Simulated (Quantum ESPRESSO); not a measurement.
**Band-structure run of Ru (part 1 of 2)**

The run: band-structure run of Ru (P6₃/mmc, 2 atoms in the cell). Method and program: Kohn-Sham DFT of a periodic cell, PBEsol, PseudoDojo 0.4 SR PBEsol stringent, no spin polarisation (Quantum ESPRESSO 7.5).

The structure derives from an entry of the Crystallography Open Database.

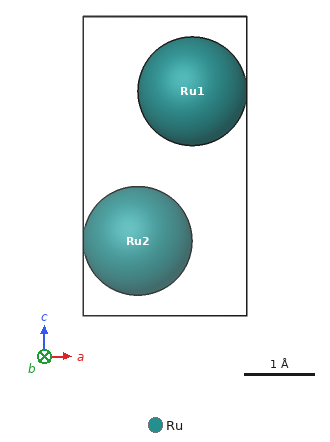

**Figure 1.** The structure as given in the input (spheres-only view of the cell of the calculation, along the b axis; atoms are numbered from 1 in the order of the input).

## Results in brief

| quantity | value |
| --- | --- |
| outcome | converged |
| space group (tolerance 0.01 Å) | P6₃/mmc (194) |
| electrons treated | 32 |
| free energy | −5497.9861 eV |
| Fermi energy of the self-consistent step | 23.491 eV |
| gap on the k-point mesh | none (metallic) |
| pressure | −5.60 GPa |
| largest force (length of the vector) | under 0.001 eV/Å |
| hardware | 1 thread of INTEL XEON PLATINUM @ 2.30GHz (Emerald Rapids), 24 GiB of memory available, shared host |
| wall time | 38 s |
| peak memory | 0.1 GiB |

## Remarks

The cell is under a tension of 5.6 GPa at this level, so it is not at its equilibrium volume.

## Input
```
&CONTROL
  calculation = 'scf'
  prefix = 'pwscf'
  outdir = './tmp'
  pseudo_dir = './pseudo'
  tprnfor = .true.
  tstress = .true.
  disk_io = 'low'
/
&SYSTEM
  ibrav = 0
  nat = 2
  ntyp = 1
  ecutwfc = 84
  nbnd = 24
  occupations = 'smearing'
  smearing = 'fd'
  degauss = 0.00367493
/
&ELECTRONS
  conv_thr = 4d-10
  electron_maxstep = 120
  mixing_beta = 0.5
/
ATOMIC_SPECIES
Ru   101.0700 Ru.upf
CELL_PARAMETERS angstrom
   2.7058000000    0.0000000000    0.0000000000
  -1.3529000000    2.3432915376    0.0000000000
   0.0000000000    0.0000000000    4.2819000000
ATOMIC_POSITIONS crystal
Ru     0.6666666667    0.3333333333    0.7500000000
Ru     0.3333333333    0.6666666667    0.2500000000
K_POINTS automatic
11 11 6 0 0 0
```

## File bands.in
```
&CONTROL
  calculation = 'bands'
  prefix = 'pwscf'
  outdir = './tmp'
  pseudo_dir = './pseudo'
  disk_io = 'low'
  verbosity = 'high'
/
&SYSTEM
  ibrav = 0
  nat = 2
  ntyp = 1
  ecutwfc = 84
  nbnd = 24
  occupations = 'smearing'
  smearing = 'fd'
  degauss = 0.00367493
/
&ELECTRONS
  conv_thr = 1d-08
  electron_maxstep = 120
  mixing_beta = 0.5
  diago_full_acc = .true.
/
ATOMIC_SPECIES
Ru   101.0700 Ru.upf
CELL_PARAMETERS angstrom
   2.7058000000    0.0000000000    0.0000000000
  -1.3529000000    2.3432915376    0.0000000000
   0.0000000000    0.0000000000    4.2819000000
ATOMIC_POSITIONS crystal
Ru     0.6666666667    0.3333333333    0.7500000000
Ru     0.3333333333    0.6666666667    0.2500000000
K_POINTS crystal
60
 0.0000000000  0.0000000000  0.0000000000 1
 0.0714285714  0.0000000000  0.0000000000 1
 0.1428571429  0.0000000000  0.0000000000 1
 0.2142857143  0.0000000000  0.0000000000 1
 0.2857142857  0.0000000000  0.0000000000 1
 0.3571428571  0.0000000000  0.0000000000 1
 0.4285714286  0.0000000000  0.0000000000 1
 0.5000000000  0.0000000000  0.0000000000 1
 0.4583333333  0.0833333333  0.0000000000 1
 0.4166666667  0.1666666667  0.0000000000 1
 0.3750000000  0.2500000000  0.0000000000 1
 0.3333333333  0.3333333333  0.0000000000 1
 0.2962962963  0.2962962963  0.0000000000 1
 0.2592592593  0.2592592593  0.0000000000 1
 0.2222222222  0.2222222222  0.0000000000 1
 0.1851851852  0.1851851852  0.0000000000 1
 0.1481481481  0.1481481481  0.0000000000 1
 0.1111111111  0.1111111111  0.0000000000 1
 0.0740740741  0.0740740741  0.0000000000 1
 0.0370370370  0.0370370370  0.0000000000 1
 0.0000000000  0.0000000000  0.0000000000 1
 0.0000000000  0.0000000000  0.1250000000 1
 0.0000000000  0.0000000000  0.2500000000 1
 0.0000000000  0.0000000000  0.3750000000 1
 0.0000000000  0.0000000000  0.5000000000 1
 0.0625000000  0.0000000000  0.5000000000 1
 0.1250000000  0.0000000000  0.5000000000 1
 0.1875000000  0.0000000000  0.5000000000 1
 0.2500000000  0.0000000000  0.5000000000 1
 0.3125000000  0.0000000000  0.5000000000 1
 0.3750000000  0.0000000000  0.5000000000 1
 0.4375000000  0.0000000000  0.5000000000 1
 0.5000000000  0.0000000000  0.5000000000 1
 0.4666666667  0.0666666667  0.5000000000 1
 0.4333333333  0.1333333333  0.5000000000 1
 0.4000000000  0.2000000000  0.5000000000 1
 0.3666666667  0.2666666667  0.5000000000 1
 0.3333333333  0.3333333333  0.5000000000 1
 0.3030303030  0.3030303030  0.5000000000 1
 0.2727272727  0.2727272727  0.5000000000 1
 0.2424242424  0.2424242424  0.5000000000 1
 0.2121212121  0.2121212121  0.5000000000 1
 0.1818181818  0.1818181818  0.5000000000 1
 0.1515151515  0.1515151515  0.5000000000 1
 0.1212121212  0.1212121212  0.5000000000 1
 0.0909090909  0.0909090909  0.5000000000 1
 0.0606060606  0.0606060606  0.5000000000 1
 0.0303030303  0.0303030303  0.5000000000 1
 0.0000000000  0.0000000000  0.5000000000 1
 0.5000000000  0.0000000000  0.5000000000 1
 0.5000000000  0.0000000000  0.4000000000 1
 0.5000000000  0.0000000000  0.3000000000 1
 0.5000000000  0.0000000000  0.2000000000 1
 0.5000000000  0.0000000000  0.1000000000 1
 0.5000000000  0.0000000000  0.0000000000 1
 0.3333333333  0.3333333333  0.0000000000 1
 0.3333333333  0.3333333333  0.1250000000 1
 0.3333333333  0.3333333333  0.2500000000 1
 0.3333333333  0.3333333333  0.3750000000 1
 0.3333333333  0.3333333333  0.5000000000 1
```

Run as:
```bash
OMP_NUM_THREADS=1 pw.x -in pw.in > pw.out
OMP_NUM_THREADS=1 pw.x -in bands.in > bands.out
```

## Log
```
This program is part of the open-source Quantum ESPRESSO suite
     for quantum simulation of materials; please cite
         "P. Giannozzi et al., J. Phys.:Condens. Matter 21 395502 (2009);
         "P. Giannozzi et al., J. Phys.:Condens. Matter 29 465901 (2017);
         "P. Giannozzi et al., J. Chem. Phys. 152 154105 (2020);
          URL
     in publications or presentations arising from this work. More details at

     Message from routine setup:
     using ibrav=0 with symmetry is DISCOURAGED, use correct ibrav instead

     G-vector sticks info
     --------------------
     sticks:   dense  smooth     PW     G-vecs:    dense   smooth      PW
     Sum         595     595    187                18953    18953    3091

     Using Slab Decomposition

     bravais-lattice index     =            0
     lattice parameter (alat)  =       5.1132  a.u.
     unit-cell volume          =     183.2125 (a.u.)^3
     number of atoms/cell      =            2
     number of atomic types    =            1
     number of electrons       =        32.00
     number of Kohn-Sham states=           24
     kinetic-energy cutoff     =      84.0000  Ry
     charge density cutoff     =     336.0000  Ry
     scf convergence threshold =      4.0E-10
     mixing beta               =       0.5000
     number of iterations used =            8  plain     mixing
     Exchange-correlation= PBESOL
                           (   1   4  10   8   0   0   0)

     celldm(1)=   5.113221  celldm(2)=   0.000000  celldm(3)=   0.000000
     celldm(4)=   0.000000  celldm(5)=   0.000000  celldm(6)=   0.000000

     crystal axes: (cart. coord. in units of alat)
               a(1) = (   1.000000   0.000000   0.000000 )
               a(2) = (  -0.500000   0.866025   0.000000 )
               a(3) = (   0.000000   0.000000   1.582489 )

     reciprocal axes: (cart. coord. in units 2 pi/alat)
               b(1) = (  1.000000  0.577350 -0.000000 )
               b(2) = (  0.000000  1.154701  0.000000 )
               b(3) = (  0.000000 -0.000000  0.631916 )

     PseudoPot. # 1 for Ru read from file:
     Ru.upf
     Pseudo is Norm-conserving + core correction, Zval = 16.0
     Generated using ONCVPSP code by D. R. Hamann
     Using radial grid of 1584 points,  6 beta functions with:
                l(1) =   0
                l(2) =   0
                l(3) =   1
                l(4) =   1
                l(5) =   2
                l(6) =   2

     atomic species   valence    mass     pseudopotential
     Ru               16.00   101.07000     Ru( 1.00)

     24 Sym. Ops., with inversion, found (12 have fractional translation)

   Cartesian axes

     site n.     atom                  positions (alat units)
         1        Ru     tau(   1) = (   0.5000000   0.2886751   1.1868671  )
         2        Ru     tau(   2) = (  -0.0000000   0.5773503   0.3956224  )

     number of k points=    64  Fermi-Dirac smearing, width (Ry)=  0.0037
                       cart. coord. in units 2pi/alat
        k(    1) = (   0.0000000   0.0000000   0.0000000), wk =   0.0027548
        k(    2) = (   0.0000000   0.0000000   0.1053193), wk =   0.0055096
        k(    3) = (   0.0000000   0.0000000   0.2106386), wk =   0.0055096
        k(    4) = (   0.0000000   0.0000000  -0.3159579), wk =   0.0027548
        k(    5) = (   0.0000000   0.1049728   0.0000000), wk =   0.0165289
        k(    6) = (   0.0000000   0.1049728   0.1053193), wk =   0.0330579
        k(    7) = (   0.0000000   0.1049728   0.2106386), wk =   0.0330579
        k(    8) = (   0.0000000   0.1049728  -0.3159579), wk =   0.0165289
        k(    9) = (   0.0000000   0.2099456   0.0000000), wk =   0.0165289
        k(   10) = (   0.0000000   0.2099456   0.1053193), wk =   0.0330579
        k(   11) = (   0.0000000   0.2099456   0.2106386), wk =   0.0330579
        k(   12) = (   0.0000000   0.2099456  -0.3159579), wk =   0.0165289
        k(   13) = (   0.0000000   0.3149183   0.0000000), wk =   0.0165289
        k(   14) = (   0.0000000   0.3149183   0.1053193), wk =   0.0330579
        k(   15) = (   0.0000000   0.3149183   0.2106386), wk =   0.0330579
        k(   16) = (   0.0000000   0.3149183  -0.3159579), wk =   0.0165289
        k(   17) = (   0.0000000   0.4198911   0.0000000), wk =   0.0165289
        k(   18) = (   0.0000000   0.4198911   0.1053193), wk =   0.0330579
        k(   19) = (   0.0000000   0.4198911   0.2106386), wk =   0.0330579
        k(   20) = (   0.0000000   0.4198911  -0.3159579), wk =   0.0165289
        k(   21) = (   0.0000000   0.5248639   0.0000000), wk =   0.0165289
        k(   22) = (   0.0000000   0.5248639   0.1053193), wk =   0.0330579
        k(   23) = (   0.0000000   0.5248639   0.2106386), wk =   0.0330579
        k(   24) = (   0.0000000   0.5248639  -0.3159579), wk =   0.0165289
        k(   25) = (   0.0909091   0.1574592   0.0000000), wk =   0.0165289
        k(   26) = (   0.0909091   0.1574592   0.1053193), wk =   0.0330579
        k(   27) = (   0.0909091   0.1574592   0.2106386), wk =   0.0330579
        k(   28) = (   0.0909091   0.1574592  -0.3159579), wk =   0.0165289
        k(   29) = (   0.0909091   0.2624319   0.0000000), wk =   0.0330579
        k(   30) = (   0.0909091   0.2624319   0.1053193), wk =   0.0661157
        k(   31) = (   0.0909091   0.2624319   0.2106386), wk =   0.0661157
        k(   32) = (   0.0909091   0.2624319  -0.3159579), wk =   0.0330579
        k(   33) = (   0.0909091   0.3674047   0.0000000), wk =   0.0330579
        k(   34) = (   0.0909091   0.3674047   0.1053193), wk =   0.0661157
        k(   35) = (   0.0909091   0.3674047   0.2106386), wk =   0.0661157
        k(   36) = (   0.0909091   0.3674047  -0.3159579), wk =   0.0330579
        k(   37) = (   0.0909091   0.4723775   0.0000000), wk =   0.0330579
        k(   38) = (   0.0909091   0.4723775   0.1053193), wk =   0.0661157
        k(   39) = (   0.0909091   0.4723775   0.2106386), wk =   0.0661157
        k(   40) = (   0.0909091   0.4723775  -0.3159579), wk =   0.0330579
        k(   41) = (   0.0909091   0.5773503   0.0000000), wk =   0.0165289
        k(   42) = (   0.0909091   0.5773503   0.1053193), wk =   0.0330579
        k(   43) = (   0.0909091   0.5773503   0.2106386), wk =   0.0330579
        k(   44) = (   0.0909091   0.5773503  -0.3159579), wk =   0.0165289
        k(   45) = (   0.1818182   0.3149183   0.0000000), wk =   0.0165289
        k(   46) = (   0.1818182   0.3149183   0.1053193), wk =   0.0330579
        k(   47) = (   0.1818182   0.3149183   0.2106386), wk =   0.0330579
        k(   48) = (   0.1818182   0.3149183  -0.3159579), wk =   0.0165289
        k(   49) = (   0.1818182   0.4198911   0.0000000), wk =   0.0330579
        k(   50) = (   0.1818182   0.4198911   0.1053193), wk =   0.0661157
        k(   51) = (   0.1818182   0.4198911   0.2106386), wk =   0.0661157
        k(   52) = (   0.1818182   0.4198911  -0.3159579), wk =   0.0330579
        k(   53) = (   0.1818182   0.5248639   0.0000000), wk =   0.0330579
        k(   54) = (   0.1818182   0.5248639   0.1053193), wk =   0.0661157
        k(   55) = (   0.1818182   0.5248639   0.2106386), wk =   0.0661157
        k(   56) = (   0.1818182   0.5248639  -0.3159579), wk =   0.0330579
        k(   57) = (   0.2727273   0.4723775   0.0000000), wk =   0.0165289
        k(   58) = (   0.2727273   0.4723775   0.1053193), wk =   0.0330579
        k(   59) = (   0.2727273   0.4723775   0.2106386), wk =   0.0330579
        k(   60) = (   0.2727273   0.4723775  -0.3159579), wk =   0.0165289
        k(   61) = (   0.2727273   0.5773503   0.0000000), wk =   0.0165289
        k(   62) = (   0.2727273   0.5773503   0.1053193), wk =   0.0330579
        k(   63) = (   0.2727273   0.5773503   0.2106386), wk =   0.0330579
        k(   64) = (   0.2727273   0.5773503  -0.3159579), wk =   0.0165289

     Dense  grid:    18953 G-vectors     FFT dimensions: (  30,  30,  48)

     Initial potential from superposition of free atoms

     starting charge      31.9986, renormalised to      32.0000
     Starting wfcs are   20 randomized atomic wfcs +    4 random wfcs

     Self-consistent Calculation

     iteration #  1     ecut=    84.00 Ry     beta= 0.50
     Davidson diagonalization with overlap
     ethr =  1.00E-02,  avg # of iterations =  4.1

     Threshold (ethr) on eigenvalues was too large:
     Diagonalizing with lowered threshold

     Davidson diagonalization with overlap
     ethr =  9.02E-04,  avg # of iterations =  1.1

     total energy              =    -404.02777306 Ry
     estimated scf accuracy    <       0.29423334 Ry

     iteration #  2     ecut=    84.00 Ry     beta= 0.50
     Davidson diagonalization with overlap
     ethr =  9.19E-04,  avg # of iterations =  2.1

     total energy              =    -404.09369997 Ry
     estimated scf accuracy    <       0.00794788 Ry

     iteration #  3     ecut=    84.00 Ry     beta= 0.50
     Davidson diagonalization with overlap
     ethr =  2.48E-05,  avg # of iterations =  3.7

     total energy              =    -404.09443611 Ry
     estimated scf accuracy    <       0.00109867 Ry

     iteration #  4     ecut=    84.00 Ry     beta= 0.50
     Davidson diagonalization with overlap
     ethr =  3.43E-06,  avg # of iterations =  2.9

     total energy              =    -404.09451866 Ry
     estimated scf accuracy    <       0.00002986 Ry

     iteration #  5     ecut=    84.00 Ry     beta= 0.50
     Davidson diagonalization with overlap
     ethr =  9.33E-08,  avg # of iterations =  2.0

     total energy              =    -404.09452333 Ry
     estimated scf accuracy    <       0.00000144 Ry

     iteration #  6     ecut=    84.00 Ry     beta= 0.50
     Davidson diagonalization with overlap
     ethr =  4.49E-09,  avg # of iterations =  2.0

     total energy              =    -404.09452367 Ry
     estimated scf accuracy    <       0.00000020 Ry

     iteration #  7     ecut=    84.00 Ry     beta= 0.50
     Davidson diagonalization with overlap
     ethr =  6.17E-10,  avg # of iterations =  1.6

     total energy              =    -404.09452368 Ry
     estimated scf accuracy    <       0.00000002 Ry

     iteration #  8     ecut=    84.00 Ry     beta= 0.50
     Davidson diagonalization with overlap
     ethr =  5.62E-11,  avg # of iterations =  2.0

     End of self-consistent calculation

          k = 0.0000 0.0000 0.0000 (  2369 PWs)   bands (ev):

   -49.5162 -49.3103 -20.0314 -19.0892 -19.0892 -18.9178 -18.9178 -18.8772
    15.4911  17.3132  20.9511  20.9511  21.1251  21.6379  21.6379  22.1687
    22.1687  24.7583  24.7583  24.7843  33.8298  38.5949  41.1818  41.8040

          k = 0.0000 0.0000 0.1053 (  2381 PWs)   bands (ev):

   -49.5026 -49.3243 -19.9575 -19.0779 -19.0779 -18.9582 -18.9294 -18.9294
    15.7987  17.4113  20.7991  20.7991  20.9757  21.4627  21.4627  22.5637
    22.5637  23.8308  24.7645  24.7645  35.1068  38.1073  40.9940  42.2382

          k = 0.0000 0.0000 0.2106 (  2406 PWs)   bands (ev):

   -49.4654 -49.3624 -19.7532 -19.1766 -19.0467 -19.0467 -18.9610 -18.9610
    16.6076  17.5964  20.6771  20.6771  20.6825  21.0953  21.0953  22.0495
    23.3458  23.3458  24.6130  24.6130  37.7206  37.7985  39.8245  43.2286

          k = 0.0000 0.0000-0.3160 (  2388 PWs)   bands (ev):

   -49.4141 -49.4141 -19.4684 -19.4684 -19.0039 -19.0039 -19.0039 -19.0039
    17.4313  17.4313  20.7847  20.7847  20.7847  20.7847  20.8129  20.8129
    24.1143  24.1143  24.1143  24.1143  38.1367  38.1367  41.4986  41.4986

          k = 0.0000 0.1050 0.0000 (  2379 PWs)   bands (ev):

   -49.5042 -49.3057 -20.0031 -19.1491 -19.1094 -18.9798 -18.9261 -18.8904
    15.7941  17.5428  20.4880  21.2004  21.4615  21.5738  21.8338  21.8672
    21.9851  23.0992  24.8706  26.8910  33.7831  39.0892  41.5208  42.1932

          k = 0.0000 0.1050 0.1053 (  2385 PWs)   bands (ev):

   -49.4911 -49.3191 -19.9344 -19.1352 -19.0972 -19.0300 -18.9385 -18.9292
    16.0895  17.6527  20.4815  20.9990  21.0663  21.1964  21.6749  22.3897
    22.4549  22.9109  24.8485  26.1820  35.1040  38.6156  41.3378  42.4475

          k = 0.0000 0.1050 0.2106 (  2400 PWs)   bands (ev):

   -49.4551 -49.3559 -19.7447 -19.2156 -19.0957 -19.0639 -18.9852 -18.9723
    16.8742  17.8715  20.4426  20.5870  20.6553  20.8649  21.3031  21.9144
    23.2743  23.4086  24.6347  25.1816  37.6998  38.2863  40.2262  43.1025

          k = 0.0000 0.1050-0.3160 (  2402 PWs)   bands (ev):

   -49.4057 -49.4057 -19.4816 -19.4816 -19.0422 -19.0422 -19.0182 -19.0182
    17.7101  17.7101  20.1843  20.1843  20.9824  20.9824  21.0513  21.0513
    24.0790  24.0790  24.3155  24.3155  38.4973  38.4973  41.6040  41.6040

          k = 0.0000 0.2099 0.0000 (  2383 PWs)   bands (ev):

   -49.4711 -49.2938 -19.9228 -19.3098 -19.1616 -19.1426 -18.9498 -18.9301
    16.6050  18.0385  19.9717  20.6779  21.2078  21.5651  21.9145  22.1953
    22.3328  22.5192  25.0991  29.1865  33.6364  39.4383  41.6902  42.5851

          k = 0.0000 0.2099 0.1053 (  2390 PWs)   bands (ev):

   -49.4594 -49.3059 -19.8722 -19.2872 -19.1940 -19.1476 -18.9642 -18.9555
    16.8409  18.1797  20.0244  20.3817  20.9325  21.3567  21.9802  22.2115
    22.5135  22.8297  25.0145  28.0216  35.1224  39.3304  41.2254  41.6617

          k = 0.0000 0.2099 0.2106 (  2398 PWs)   bands (ev):

   -49.4273 -49.3386 -19.7330 -19.3475 -19.2109 -19.1092 -19.0250 -19.0033
    17.4769  18.5044  19.6902  20.1632  20.4887  21.3040  21.6334  21.8849
    23.2219  23.6570  24.6743  26.2823  37.6347  39.2238  40.7583  41.5735

          k = 0.0000 0.2099-0.3160 (  2406 PWs)   bands (ev):
```
